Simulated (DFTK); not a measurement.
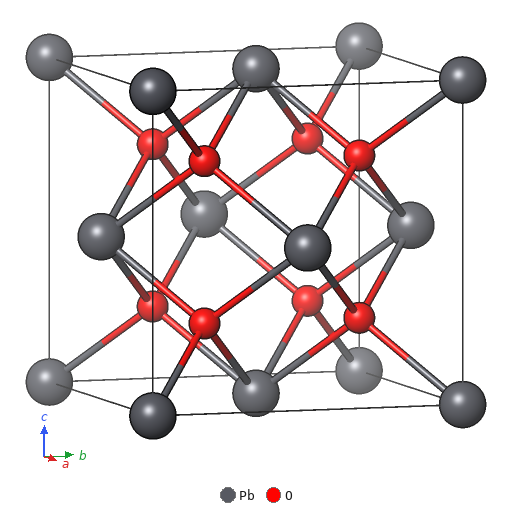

System: PbO₂, space group Fm-3m (No. 225). The picture shows the conventional cell.

The given structure:
```xyz
3
Lattice="0.0000 2.7020 2.7020 2.7020 0.0000 2.7020 2.7020 2.7020 0.0000" Properties=species:S:1:pos:R:3 pbc="T T T"
Pb    0.0000    0.0000    0.0000
O     4.0530    4.0530    4.0530
O     1.3510    1.3510    1.3510
```

Calculation (DFTK 0.8.2): plane-wave DFT, no spin polarisation; energies at scaled volumes of the given cell, shape and fractions fixed, counted from the fit's minimum, third-order Birch-Murnaghan fit. Level: PBE.

- k mesh: 9×9×9
- occupations: Fermi–Dirac
- smearing width: 0.05 eV
- potentials: dojo.nc.sr.pbe.v0_4_1.standard
- wave cutoff: 1143 eV

Predict the energy against volume. The volume takes the values 12.36, 12.62, 12.89, 13.15, 13.41, 13.68, 13.94 Å³/atom.

A third-order Birch–Murnaghan fit gives V0 = 13.27 Å³/atom, B0 = 132 GPa and B′ = 5.0. The energy is 29.57 meV/atom at volume 12.36 Å³/atom and 12.66 meV/atom at 13.94 Å³/atom; the lowest computed point is at volume 13.15 Å³/atom (0.44 meV/atom), in a single well.

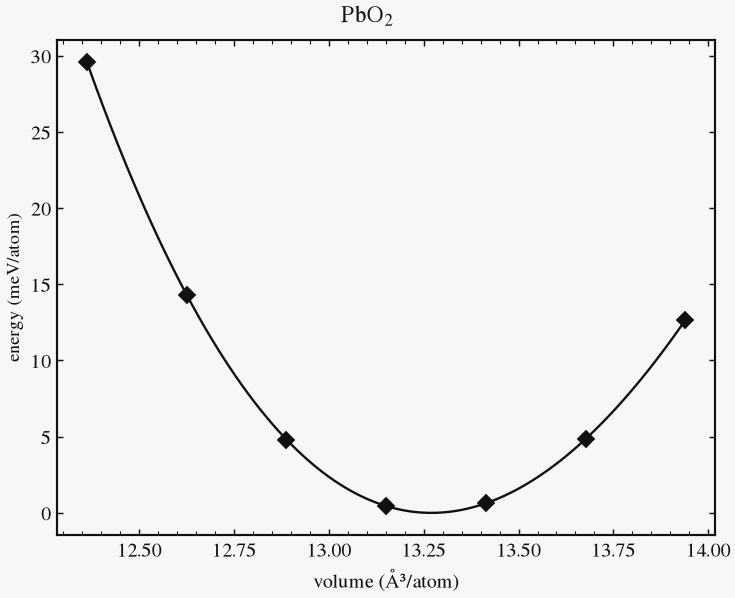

Caveats: spin-orbit coupling left out, heavy elements.

Timing: the PBE equation of state behind this (3 atoms in its input) took 18 min of wall time on one thread of Intel Xeon Platinum 8488C (Sapphire Rapids). Launch command: `julia --threads=1 run.jl`. The host was shared with other jobs, which can slow a run.
